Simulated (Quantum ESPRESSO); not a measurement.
Consider AlP, space group F-43m.

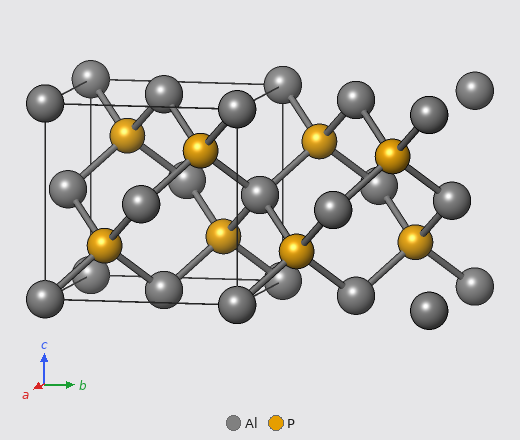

The structure (aluminium grey, phosphorus orange). Bonds to atoms that aren't drawn are left out. 1×2×1 conventional cells are drawn. Some periodic images of atoms are drawn too.

The structure is cubic, space group F-43m (No. 216). The conventional cell has a = 5.506 Å, b = 5.506 Å, c = 5.506 Å, α = 90.00°, β = 90.00°, γ = 90.00°. Nearest to Al lie 4 P at 2.38 Å. Nearest to P lie 4 Al at 2.38 Å. Farther neighbours are not listed.

```xyz
2
Lattice="0.0000 2.7530 2.7530 2.7530 0.0000 2.7530 2.7530 2.7530 0.0000" Properties=species:S:1:pos:R:3 pbc="T T T"
Al    0.0000    0.0000    0.0000
P     1.3765    1.3765    1.3765
```

Level of theory: DFT PBE, scalar-relativistic, plane waves, GBRV ultrasoft pseudopotentials, in Quantum ESPRESSO 7.5. Settings: cutoff 40 Ry, 8×8×8 k-mesh, fixed occupations, response threshold 1.00e-18, field response on, q point (0, 0, 0).

The database entry behind the starting cell differs from later determinations by our own check (0.1 to 0.3 % short, probably kX units), so it need not match the best structure at ambient conditions.

Predict the Born charge (rows field, columns displacement), before the sum rule.

Neutrality makes the Born charges add up to zero, which they do to 0.04 e. The most electronegative element, P, alone carries negative charge. Mean Born charge (rows field, columns displacement), before the sum rule: Al1 2.24, P2 -2.28 e.

Born charge (rows field, columns displacement), before the sum rule (e), principal values of the symmetric part by kind of site:

| atom | atoms with these values | low | middle | high | mean |
| --- | --- | --- | --- | --- | --- |
| Al1 | 1 | 2.24 | 2.24 | 2.24 | 2.24 |
| P2 | 1 | -2.28 | -2.28 | -2.28 | -2.28 |

In full for P2:

```
-2.28  0.00  0.00
 0.00 -2.28  0.00
 0.00  0.00 -2.28
```

Wall times in the study that this comes from, which may hold more runs than are used here (PBE, AlP, cutoff 40 Ry), on shared hosts:

| program | run | atoms | k-mesh | supercell | hardware | wall time |
| --- | --- | --- | --- | --- | --- | --- |
| Quantum ESPRESSO's pw.x | SCF | 2 | 6×6×6 | – | 8 MPI ranks of Intel Xeon 6975P-C (Granite Rapids) | 2.1 s |
| Quantum ESPRESSO's pw.x | cell relaxation | 2 | 8×8×8 | – | 8 MPI ranks of Intel Xeon 6975P-C (Granite Rapids) | 6 s |
| Quantum ESPRESSO's pw.x | SCF | 2 | 8×8×8 | – | 8 MPI ranks of Intel Xeon 6975P-C (Granite Rapids) | 2.7 s |
| Quantum ESPRESSO's ph.x | phonons by linear response | 2 | 8×8×8 | – | 8 MPI ranks of Intel Xeon 6975P-C (Granite Rapids) | 16 s |
| Quantum ESPRESSO's pw.x | SCF | 54 in the unit cell | 2×2×2 | 3×3×3 | 4 MPI ranks of Intel Xeon 6975P-C (Granite Rapids) | 6.4 min |

Each time is that of one step. Some steps read the files of earlier runs, which need not all be listed here.

[Logs are printed without paths, hosts, clocks, repeated set-up lines and the standing remarks that a program may print on its own settings, such as how far it seeks lower states.]

[Hosts, paths, dates, database ids (printed as entryN), source tags and the programs' standing remarks are cut or masked in the printed files.]

[A step with changed settings may run another functional than the one named; its input shows which.]
